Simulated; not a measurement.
**Sr_i (8-fold void) in SrO (Fm-3m), charge 0**

Wanted: the geometry of Sr_i (8-fold void) at charge 0 in SrO (Fm-3m), and the states that it brings. We take a cell of 54 host atoms with 1 Sr put in.

Calculated with an electronic-structure code; plane-wave PAW DFT, r2SCAN; relaxation and single points of a defect supercell.

## (1) The structure

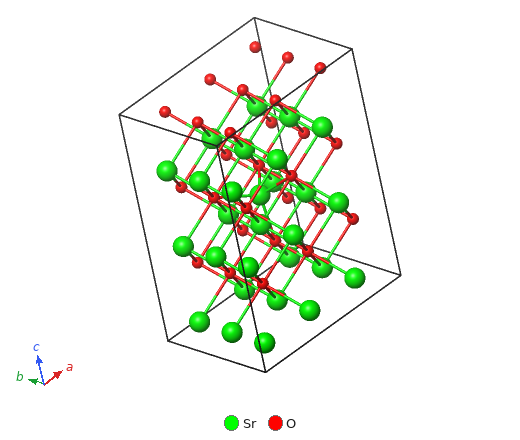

The starting structure, seen slightly off an axis (strontium green, oxygen red). Bonds to atoms that aren't drawn are left out.

The cell holds 55 atoms: 28 Sr and 27 O. Its edges and angles: a = 10.947 Å, b = 10.947 Å, c = 10.947 Å, α = 60.0°, β = 60.0°, γ = 60.0°. It derives from SrO (space group Fm-3m). Nearest the centre at fractional (0.250, 0.250, 0.917): Sr55 at 0.00 Å, O26 at 2.23 Å, Sr1 at 2.23 Å, Sr11 at 2.23 Å, O20 at 2.23 Å, Sr23 at 2.23 Å, O8 at 2.23 Å, O30 at 2.23 Å.

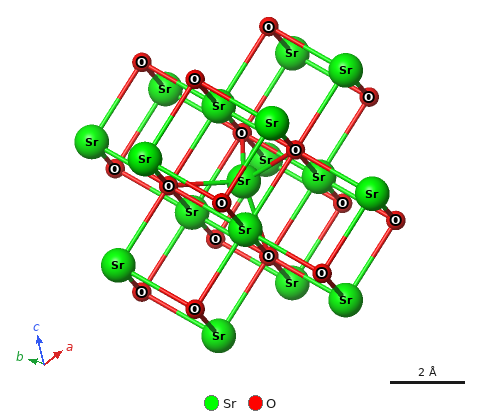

The atoms within 5 Å of the centre.

Coordinates:

```xyz
55
Lattice="0.0000 7.7404 7.7404 7.7404 0.0000 7.7404 7.7404 7.7404 0.0000" Properties=species:S:1:pos:R:3 pbc="T T T"
Sr    2.5801    2.5801    2.5801
O     0.0000    0.0000    0.0000
Sr    5.1603    5.1603    2.5801
O     2.5801    2.5801    0.0000
Sr    7.7404    7.7404    2.5801
O     5.1603    5.1603    0.0000
Sr    5.1603    2.5801    5.1603
O     2.5801    0.0000    2.5801
Sr    7.7404    5.1603    5.1603
O     5.1603    2.5801    2.5801
Sr   10.3205    7.7404    5.1603
O     7.7404    5.1603    2.5801
Sr    7.7404    2.5801    7.7404
O     5.1603    0.0000    5.1603
Sr   10.3205    5.1603    7.7404
O     7.7404    2.5801    5.1603
Sr   12.9007    7.7404    7.7404
O    10.3205    5.1603    5.1603
Sr    2.5801    5.1603    5.1603
O     0.0000    2.5801    2.5801
Sr    5.1603    7.7404    5.1603
O     2.5801    5.1603    2.5801
Sr    7.7404   10.3205    5.1603
O     5.1603    7.7404    2.5801
Sr    5.1603    5.1603    7.7404
O     2.5801    2.5801    5.1603
Sr    7.7404    7.7404    7.7404
O     5.1603    5.1603    5.1603
Sr   10.3205   10.3205    7.7404
O     7.7404    7.7404    5.1603
Sr    7.7404    5.1603   10.3205
O     5.1603    2.5801    7.7404
Sr   10.3205    7.7404   10.3205
O     7.7404    5.1603    7.7404
Sr   12.9007   10.3205   10.3205
O    10.3205    7.7404    7.7404
Sr    2.5801    7.7404    7.7404
O     0.0000    5.1603    5.1603
Sr    5.1603   10.3205    7.7404
O     2.5801    7.7404    5.1603
Sr    7.7404   12.9007    7.7404
O     5.1603   10.3205    5.1603
Sr    5.1603    7.7404   10.3205
O     2.5801    5.1603    7.7404
Sr    7.7404   10.3205   10.3205
O     5.1603    7.7404    7.7404
Sr   10.3205   12.9007   10.3205
O     7.7404   10.3205    7.7404
Sr    7.7404    7.7404   12.9007
O     5.1603    5.1603   10.3205
Sr   10.3205   10.3205   12.9007
O     7.7404    7.7404   10.3205
Sr   12.9007   12.9007   12.9007
O    10.3205   10.3205   10.3205
Sr    9.0305    9.0305    3.8702
```

Screening for the image-charge correction: ε∞ = 3.86, ε0 = 21.43, computed on the host (DFPT, PBEsol, on the r2SCAN cell), and a cell off the functional's own equilibrium shifts the ionic part.

The cell's shortest repeat is 10.9 Å.

## (2) Relaxing the atoms, r2SCAN

Each atom starts 0.05 Å or so off its site in a random direction: a symmetric start keeps its symmetry, and would miss off-centre moves and Jahn–Teller distortions. Forces are taken at one point at (¼, ¼, ¼).

q0.relax/input.yaml reads:

```yaml
crystal:
  lattice:
    - [0.0, 2.58013597, 2.58013597]
    - [2.58013597, 0.0, 2.58013597]
    - [2.58013597, 2.58013597, 0.0]
  atoms:
    - { symbol: Sr, position: [0.5, 0.5, 0.5] }
    - { symbol: O, position: [0.0, 0.0, 0.0] }
  supercell: [3, 3, 3]
  defects: [{ interstitial: { symbol: Sr, position: [0.25, 0.25, 0.916667] } }]
basis:
  ecutwfc: 500
  xc_grid: 2
hamiltonian:
  xc: r2scan
  pseudopotentials: { kind: paw, paw: { folder: soft_1 } }
kpoints:
  mp_grid: { grid: [1, 1, 1], shift: [0.25, 0.25, 0.25] }
scf:
  occupations: { method: fixed }
  max_iter: 80
output:
  forces: true
  charged_corrections: { epsilon: 3.86, static_epsilon: 21.43 }
relax:
  f_tol: 0.02
  max_steps: 80
  random_displacement: { amplitude: 0.05, seed: 9651 }
checkpoint:
  write: "../q0.relax.run"
  compress: false
  write_wavefunctions: true
  write_every: 100000
```

Run with:

```
$ dft run input.yaml --threads 8 --pin off --max-ram 15073MiB --backend cpu --events-out ev --progress --plain --runs-dir out
```

Numbers of over 12 decimals in the logs are rounded to 6 here.

The program printed:

```text
[... repeated set-up lines and file paths are left out, and long positions are rounded to six places ...]
Engine: dft, aarch64-unknown-linux-gnu
Pseudopotentials: kind: paw
Pseudopotential: Sr, paw, valence charge 10, recommended cutoff 500 eV (meta_gga), soft_1/Sr.paw
Pseudopotential: O, paw, valence charge 6, recommended cutoff 500 eV (meta_gga), soft_1/O.paw
Functional definition: r2SCAN
  parameter k0 = 0.174
  parameter k1 = 0.065
  parameter a1 = 4.9479
  exchange = r2scan_x(k0 = k0, k1 = k1, a1 = a1)
  correlation = r2scan_c
Crystal: 55 atoms, lattice volume = 927.516 Å³
Basis set: ecut = 500 eV, 23505 PW (Γ), exchange–correlation on 160×160×160 points (8 copies of the dense FFT grid, shifted against one another)
Bands: 276, of which v1, the nominal top of the filled ones, is band 221 counted from 1 (220 counted from 0)
Symmetry: 1 space group operations
k-points: 1
Non-local potential: Sr, projectors of the file, l = 0: 3, l = 1: 2, l = 2: 2
Non-local potential: O, projectors of the file, l = 0: 2, l = 1: 2, l = 2: 1
PAW form: soft (Blöchl's): semilocal exchange-correlation on the pseudo side does not see the compensation charge
PAW frozen core: Sr, regenerated for the run's functional (the file was generated under x = pbe(κ = 0.804, μ = 0.219515), c = pbe(β = 0.066725))
PAW frozen core: O, regenerated for the run's functional (the file was generated under x = pbe(κ = 0.804, μ = 0.219515), c = pbe(β = 0.066725))
PAW one-centre angular grid: Sr, 302 points (default); XC on 160 Gauss nodes
PAW one-centre angular grid: O, 302 points (default); XC on 160 Gauss nodes
Initial density: superposition of atomic densities (chi_scale 0.1, normalization cell, long waves kept (reshape's long-wave potential 0.28 eV rms))
Initial wavefunctions: pseudopotential atomic-orbital guess
Functional: x = r2scan, c = r2scan; τ floored in thin density (d = 2e-4 eV/Å³)
SCF iter   1: F=—  HF=-114984.731500 eV  |F-HF|=—  |Δ(HF+E_count)|=         —  Δρ=9.44e-2  dr2=1.47e2  dr2_τ=5.14e0  ethr=3.10e-3  ⟨swp⟩=10.0  Hψ=1624  notcnv=0  defer=51
preconditioner: auto → Resta (q_TF=auto, 2.411 Å⁻¹)  ε∞=3.3  [insulator: Δε(μ)=0.037 eV  Ē_g=15.706 eV  n_scr=228 (ndim 8)  ℏωp=23.8 eV  f_vac=0.000  ε∞_Penn≈3.3]
SCF iter   2: F=—  HF=-114971.405767 eV  |F-HF|=—  |Δ(HF+E_count)|=    1.33e1  Δρ=4.42e-2  dr2=2.14e1  dr2_τ=5.05e0  ethr=3.10e-3  ⟨swp⟩=8.0  Hψ=955  notcnv=0  defer=55
SCF iter   3: F=—  HF=-114969.272882 eV  |F-HF|=—  |Δ(HF+E_count)|=    2.13e0  Δρ=1.75e-2  dr2=3.48e0  dr2_τ=1.66e-1  ethr=3.10e-3  ⟨swp⟩=4.0  Hψ=495  notcnv=0  defer=53
SCF iter   4: F=—  HF=-114970.283716 eV  |F-HF|=—  |Δ(HF+E_count)|=    1.01e0  Δρ=1.01e-2  dr2=1.37e0  dr2_τ=1.03e-1  ethr=7.87e-4  ⟨swp⟩=6.0  Hψ=630  notcnv=0  defer=52
SCF iter   5: F=—  HF=-114970.304373 eV  |F-HF|=—  |Δ(HF+E_count)|=   2.07e-2  Δρ=5.88e-3  dr2=3.84e-1  dr2_τ=3.32e-2  ethr=3.10e-4  ⟨swp⟩=5.0  Hψ=457  notcnv=0  defer=53
SCF iter   6: F=—  HF=-114970.273157 eV  |F-HF|=—  |Δ(HF+E_count)|=   3.12e-2  Δρ=3.31e-3  dr2=1.16e-1  dr2_τ=3.85e-3  ethr=8.69e-5  ⟨swp⟩=4.0  Hψ=302  notcnv=0  defer=53
SCF iter   7: F=—  HF=-114970.275897 eV  |F-HF|=—  |Δ(HF+E_count)|=   2.74e-3  Δρ=5.91e-3  dr2=3.93e-1  dr2_τ=1.30e-2  ethr=2.63e-5  ⟨swp⟩=4.0  Hψ=456  notcnv=0  defer=53  recentre
SCF iter   8: F=—  HF=-114970.272980 eV  |F-HF|=—  |Δ(HF+E_count)|=   2.92e-3  Δρ=4.52e-3  dr2=2.30e-1  dr2_τ=6.22e-3  ethr=2.63e-5  ⟨swp⟩=4.0  Hψ=235  notcnv=0  defer=53
SCF iter   9: F=—  HF=-114970.266809 eV  |F-HF|=—  |Δ(HF+E_count)|=   6.17e-3  Δρ=1.65e-3  dr2=3.15e-2  dr2_τ=1.51e-3  ethr=2.63e-5  ⟨swp⟩=2.0  Hψ=231  notcnv=0  defer=53
SCF iter  10: F=—  HF=-114970.267209 eV  |F-HF|=—  |Δ(HF+E_count)|=   4.00e-4  Δρ=1.20e-3  dr2=1.67e-2  dr2_τ=1.58e-4  ethr=7.13e-6  ⟨swp⟩=2.0  Hψ=232  notcnv=0  defer=53
SCF iter  11: F=—  HF=-114970.266781 eV  |F-HF|=—  |Δ(HF+E_count)|=   4.28e-4  Δρ=5.11e-4  dr2=3.07e-3  dr2_τ=5.89e-5  ethr=3.78e-6  ⟨swp⟩=3.0  Hψ=232  notcnv=0  defer=53
SCF iter  12: F=—  HF=-114970.268509 eV  |F-HF|=—  |Δ(HF+E_count)|=   1.73e-3  Δρ=3.21e-4  dr2=1.12e-3  dr2_τ=4.23e-5  ethr=6.94e-7  ⟨swp⟩=2.0  Hψ=277  notcnv=0  defer=53
SCF iter  13: F=—  HF=-114970.268553 eV  |F-HF|=—  |Δ(HF+E_count)|=   4.40e-5  Δρ=5.92e-4  dr2=4.01e-3  dr2_τ=7.71e-5  ethr=2.54e-7  ⟨swp⟩=2.0  Hψ=311  notcnv=0  defer=53  recentre
SCF iter  14: F=—  HF=-114970.268489 eV  |F-HF|=—  |Δ(HF+E_count)|=   6.38e-5  Δρ=5.18e-5  dr2=2.59e-5  dr2_τ=1.98e-6  ethr=2.54e-7  ⟨swp⟩=2.0  Hψ=243  notcnv=0  defer=53
SCF iter  15: F=—  HF=-114970.268491 eV  |F-HF|=—  |Δ(HF+E_count)|=   1.67e-6  Δρ=9.06e-5  dr2=8.97e-5  dr2_τ=2.48e-6  ethr=2.26e-9  ⟨swp⟩=7.0  Hψ=993  notcnv=0
SCF iter  16: F=—  HF=-114970.268489 eV  |F-HF|=—  |Δ(HF+E_count)|=   1.37e-6  Δρ=4.78e-5  dr2=2.67e-5  dr2_τ=8.19e-7  ethr=5.86e-9  ⟨swp⟩=2.0  Hψ=231  notcnv=0  defer=53
SCF iter  17: F=—  HF=-114970.268489 eV  |F-HF|=—  |Δ(HF+E_count)|=   1.89e-7  Δρ=3.40e-5  dr2=1.33e-5  dr2_τ=2.80e-7  ethr=2.26e-9  ⟨swp⟩=5.0  Hψ=914  notcnv=0
SCF iter  18: F=-114970.268488 eV  HF=-114970.268489 eV  |F-HF|=6.14e-7  |Δ(HF+E_count)|=   9.96e-8  Δρ=1.28e-5  dr2=1.85e-6  dr2_τ=2.57e-8  ethr=2.26e-9  ⟨swp⟩=3.0  Hψ=695  notcnv=0
SCF 1 converged in 18 iterations: F = -114970.268488 eV  dr2 = 1.85e-6
  greatest PAW one-centre occupation: 0.990 electrons in one spin orbital (limit 2), on the Sr atom at site 54 (counted from 0), in its partial waves of l = 0
relax step   1: F+E_penalty+E_count = -114970.26848832 eV  Δ(F+E_penalty+E_count) = +0.000e0 eV  max|allowed force component| = 7.228e0 eV/Å  Δτ_max = 0.0000 Å  (18 SCF iters, dr2 threshold 1.00e-5 eV, accepted)
[... the SCF cycles and remarks between the steps are left out from here to the last step ...]
relax step   2: F+E_penalty+E_count = -114975.63811105 eV  Δ(F+E_penalty+E_count) = -5.370e0 eV  max|allowed force component| = 2.937e0 eV/Å  Δτ_max = 0.1949 Å  (7 SCF iters, dr2 threshold 1.00e-4 eV, accepted)
relax step   3: F+E_penalty+E_count = -114977.96710535 eV  Δ(F+E_penalty+E_count) = -2.329e0 eV  max|allowed force component| = 9.103e-1 eV/Å  Δτ_max = 0.1949 Å  (6 SCF iters, dr2 threshold 1.00e-4 eV, accepted)
relax step   4: F+E_penalty+E_count = -114978.22282576 eV  Δ(F+E_penalty+E_count) = -2.557e-1 eV  max|allowed force component| = 3.684e-1 eV/Å  Δτ_max = 0.2000 Å  (7 SCF iters, dr2 threshold 7.96e-5 eV, accepted)
relax step   5: F+E_penalty+E_count = -114978.28076183 eV  Δ(F+E_penalty+E_count) = -5.794e-2 eV  max|allowed force component| = 2.832e-1 eV/Å  Δτ_max = 0.2000 Å  (7 SCF iters, dr2 threshold 1.30e-5 eV, accepted)
relax step   6: F+E_penalty+E_count = -114978.28976682 eV  Δ(F+E_penalty+E_count) = -9.005e-3 eV  max|allowed force component| = 3.556e-1 eV/Å  Δτ_max = 0.2000 Å  (7 SCF iters, dr2 threshold 1.31e-5 eV, accepted)
relax step   7: F+E_penalty+E_count = -114978.25719857 eV  Δ(F+E_penalty+E_count) = +3.257e-2 eV  max|allowed force component| = 3.958e-1 eV/Å  Δτ_max = 0.2000 Å  (6 SCF iters, dr2 threshold 7.47e-5 eV, rejected (line search))
relax step   8: F+E_penalty+E_count = -114978.34031078 eV  Δ(F+E_penalty+E_count) = -5.054e-2 eV  max|allowed force component| = 4.857e-2 eV/Å  Δτ_max = 0.1000 Å  (9 SCF iters, accepted)
SCF iter   1: F=—  HF=-114978.337986 eV  |F-HF|=—  |Δ(HF+E_count)|=         —  Δρ=5.49e-4  dr2=2.72e-3  dr2_τ=2.50e-2  ethr=6.68e-6  ⟨swp⟩=6.0  Hψ=622  notcnv=0  defer=53
SCF iter   2: F=—  HF=-114978.340264 eV  |F-HF|=—  |Δ(HF+E_count)|=   2.28e-3  Δρ=2.36e-4  dr2=3.68e-4  dr2_τ=4.35e-5  ethr=6.15e-7  ⟨swp⟩=2.0  Hψ=518  notcnv=0  defer=53
SCF iter   3: F=—  HF=-114978.340288 eV  |F-HF|=—  |Δ(HF+E_count)|=   2.43e-5  Δρ=1.06e-4  dr2=8.54e-5  dr2_τ=1.18e-5  ethr=8.33e-8  ⟨swp⟩=2.0  Hψ=423  notcnv=0  defer=53
SCF iter   4: F=—  HF=-114978.342039 eV  |F-HF|=—  |Δ(HF+E_count)|=   1.75e-3  Δρ=3.64e-5  dr2=1.01e-5  dr2_τ=1.28e-6  ethr=1.93e-8  ⟨swp⟩=2.0  Hψ=423  notcnv=0  defer=53
SCF iter   5: F=—  HF=-114978.342042 eV  |F-HF|=—  |Δ(HF+E_count)|=   3.48e-6  Δρ=9.57e-6  dr2=7.96e-7  dr2_τ=9.30e-8  ethr=2.28e-9  ⟨swp⟩=2.0  Hψ=450  notcnv=0  defer=53
SCF iter   6: F=—  HF=-114978.342043 eV  |F-HF|=—  |Δ(HF+E_count)|=   4.19e-7  Δρ=4.47e-6  dr2=1.53e-7  dr2_τ=1.61e-8  ethr=1.80e-10  ⟨swp⟩=2.0  Hψ=451  notcnv=0  defer=53
SCF iter   7: F=-114978.342043 eV  HF=-114978.342043 eV  |F-HF|=2.00e-8  |Δ(HF+E_count)|=   1.83e-8  Δρ=2.32e-6  dr2=4.71e-8  dr2_τ=4.72e-9  ethr=2.26e-11  ⟨swp⟩=5.0  Hψ=896  notcnv=0
SCF 9 converged in 7 iterations: F = -114978.342043 eV  dr2 = 4.71e-8
relax step   9: F+E_penalty+E_count = -114978.34204258 eV  Δ(F+E_penalty+E_count) = -1.732e-3 eV  max|allowed force component| = 1.810e-2 eV/Å  Δτ_max = 0.0119 Å  (7 SCF iters, accepted)
NSCF: frozen V_eff on 1 k-points
the band table was solved once a step of the walk had ended and its energy, with any forces and stress, was formed, with the checks that follow a solve (1420 applications of the Hamiltonian). They found nothing against the state; [...]
iter 1 solved again at ethr=1.07e-11 eV; its pass at ethr=3.10e-3 eV (dr2=4.72e-8 eV) is discarded
SCF iter   1: F=—  HF=-114978.342043 eV  |F-HF|=—  |Δ(HF+E_count)|=         —  Δρ=2.31e-6  dr2=4.70e-8  dr2_τ=4.71e-9  ethr=1.07e-11  ⟨swp⟩=1.0  Hψ=768  notcnv=0
SCF iter   2: F=-114978.342043 eV  HF=-114978.342043 eV  |F-HF|=1.80e-9  |Δ(HF+E_count)|=  6.84e-10  Δρ=9.55e-7  dr2=8.61e-9  dr2_τ=1.38e-9  ethr=1.06e-11  ⟨swp⟩=4.0  Hψ=776  notcnv=0
SCF 10 converged in 2 iterations: F = -114978.342043 eV  dr2 = 8.61e-9
NSCF: frozen V_eff on 1 k-points
the band table was solved once a step of the walk had ended and its energy, with any forces and stress, was formed, with the checks that follow a solve (977 applications of the Hamiltonian). They found nothing against the state; [...]
SCF converged after 2 iterations
Free energy (F): -114978.342043 eV
Harris-Foulkes:  -114978.342043 eV  (|F-HF|=1.80e-9)
Internal energy: -114978.342043 eV  (E = F + TS)
E sigma→0 (E₀):  -114978.342043 eV
Fermi energy:    11.796231 eV
--- Per-component energies (eV) ---
  E_band       = -1849.126126
  E_kinetic    = 11225.961469
  E_local      = -24367.581793  (includes V_loc(G=0)·N_el)
  E_nonlocal   = 7902.226234
  E_hartree    = 6504.251003
  E_xc         = -6604.388062
  E_vxc        = -7632.180685  (∫ρ·V_xc dr)
  E_paw        = -80372.873752  (= ΣΔE_a)
  E_vpaw       = -2421.255465  (= ΣTr[D̂ρ^β])
  E_aug_tail   = 0.007335  (compensation charges beyond the density's cutoff)
  E_vtau       = 435.194583  (kinetic-family band-sum trace: ∫τ·v_τ [+ j·A + Jᵃ·Aᵃ] dr)
  E_ewald      = -29260.993052
  E_core_change = -4.951424  (= ΣΔE_core)
  E_smearing   = -0.000000  (= −TS)
  E_closure    = 0.000000  (closes the sum)
  Σ components = -114978.342043   (vs F -114978.342043, Δ=0.00e0)
--- Forces (eV/Å), atoms counted from 1 ---
  atom   1  Sr    -0.00083035     0.00879378     0.00354192
  atom   2  O     -0.00640851     0.00228772     0.00181133
  [... 2 atoms left out ...]
  atom   5  Sr     0.00345869     0.00201216     0.00401565
  [... 2 atoms left out ...]
  atom   8  O     -0.00413165    -0.00040984     0.00479978
  [... 1 atom left out ...]
  atom  10  O     -0.00232606    -0.00621969     0.00067799
  atom  11  Sr     0.00717643    -0.00113468     0.00600476
  [... 8 atoms left out ...]
  atom  20  O     -0.00793808     0.00418451    -0.01129030
  [... 2 atoms left out ...]
  atom  23  Sr     0.00446462     0.00849126     0.00304966
  [... 2 atoms left out ...]
  atom  26  O     -0.00136238    -0.00199407     0.00189383
  [... 3 atoms left out ...]
  atom  30  O      0.00640133    -0.00148207    -0.00017901
  [... 24 atoms left out ...]
  atom  55  Sr    -0.00298371     0.00526638     0.00009566
  max |Σ_I F_I| component: 6.66e-3 eV/Å
--- Band table (eV) ---
  k-point 0: bands = ["-26.3185", "-25.8825", "-25.8564", "-25.8429", [... 268 left out ...] "15.9721", "15.9836", "16.0491", "16.0782"]
--- Relaxed structure (9 steps of the walk, 8 accepted, 0 SCFs on fresh bases) ---
  F+E_penalty+E_count = -114978.34204258 eV   max|allowed force component| = 1.810e-2 eV/Å
  atoms:
    - { symbol: Sr, position: [0.145207, 0.152517, 0.215763] }
    - { symbol: O, position: [-0.005084, -0.002757, 0.001458] }
    [... 2 atoms left out ...]
    - { symbol: Sr, position: [0.153988, 0.141526, 0.820393] }
    [... 2 atoms left out ...]
    - { symbol: O, position: [-0.010544, 0.328375, 0.020563] }
    [... 1 atom left out ...]
    - { symbol: O, position: [-0.001030, 0.333970, 0.339356] }
    - { symbol: Sr, position: [0.153901, 0.551411, 0.820559] }
    [... 8 atoms left out ...]
    - { symbol: O, position: [0.327905, -0.007648, -0.005897] }
    [... 2 atoms left out ...]
    - { symbol: Sr, position: [0.549149, 0.152372, 0.811799] }
    [... 2 atoms left out ...]
    - { symbol: O, position: [0.327611, 0.353407, -0.005550] }
    [... 3 atoms left out ...]
    - { symbol: O, position: [0.353996, 0.328107, 0.656034] }
    [... 24 atoms left out ...]
    - { symbol: Sr, position: [0.247927, 0.252269, 0.914542] }
```

Elapsed: 4.6 min, on 8 threads of Arm Neoverse N1, shared host; peak memory 2.3 GiB.

The steps of the relaxation:

```tsv
step	energy less that of the first step (eV)	largest force component (eV/Å)
1	0.0000	7.2280
2	-5.3696	2.9366
3	-7.6986	0.9103
4	-7.9543	0.3684
5	-8.0123	0.2832
6	-8.0213	0.3556
7	-7.9887	0.3958
8	-8.0718	0.0486
9	-8.0736	0.0181
```

Relaxation step 7 was tried and not accepted.

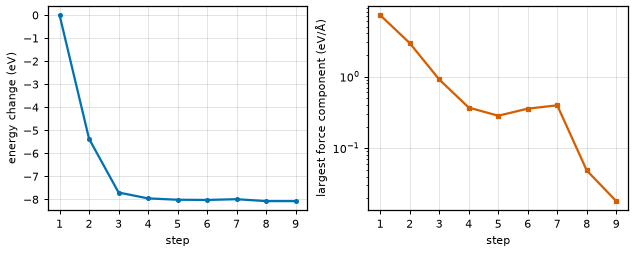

Energy and largest force along the relaxation.

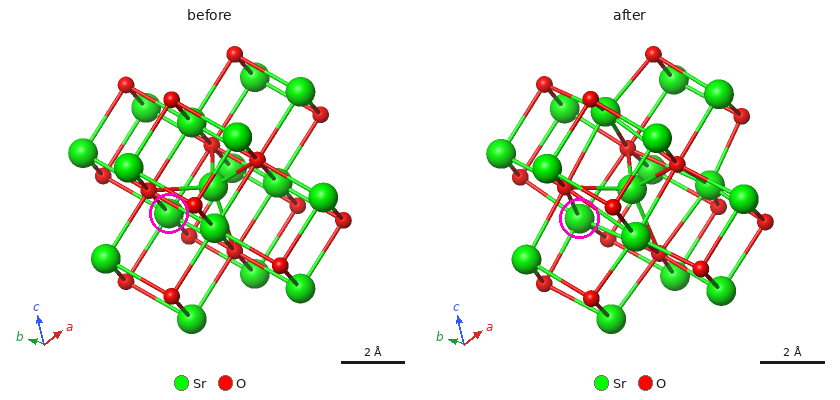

Before and after: the atoms that start within 5 Å of the centre. Sr11, which moves most, is ringed if it is among them.

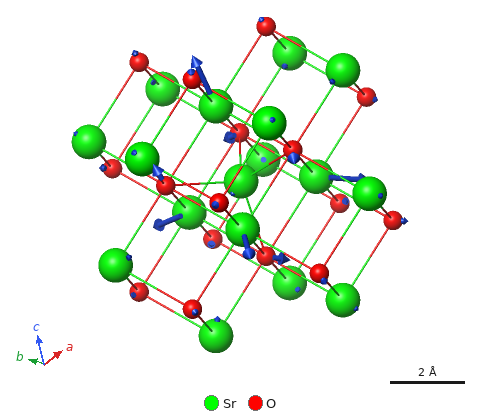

Displacements in the relaxation from the typed sites near the centre, exaggerated, the mean shift taken out; the longest in the cell stands for 0.47 Å.

The atoms that moved most (Å, from the sites as typed, ahead of the random displacement, the mean shift of all atoms taken out):

```tsv
atom	dx	dy	dz	length
Sr11	0.299	-0.201	0.298	0.468
Sr5	-0.295	-0.202	-0.294	0.463
Sr1	0.270	0.210	-0.277	0.440
Sr23	-0.277	0.210	0.269	0.440
O8	0.121	0.074	-0.121	0.186
O30	-0.123	0.074	0.118	0.186
O26	0.112	-0.091	0.110	0.182
O20	-0.105	-0.091	-0.102	0.173
```

The largest force component ends at 0.0181 eV/Å, within the tolerance of 0.02 eV/Å. The energy fell by 8.07 eV, counted from the randomly displaced start.

Neighbours of Sr55 at the end:

```tsv
atom	distance (Å)
O8	2.318
O30	2.318
O20	2.327
O26	2.334
Sr5	2.673
Sr11	2.676
Sr1	2.692
Sr23	2.692
```

[end of part 1 of 2]

[Logs are printed without paths, hosts, clocks, repeated set-up lines and the standing remarks that a program may print on its own settings, such as how far it seeks lower states.]

[Hosts, paths, dates, database ids (printed as entryN), source tags and the programs' standing remarks are cut or masked in the printed files.]

[A defect's name tells the site on which it was built; relaxed atoms can leave that site.]

[For some hosts the program warned that the k-mesh of the response run may be too coarse for force constants and the static dielectric constant; such warnings are not shown here.]
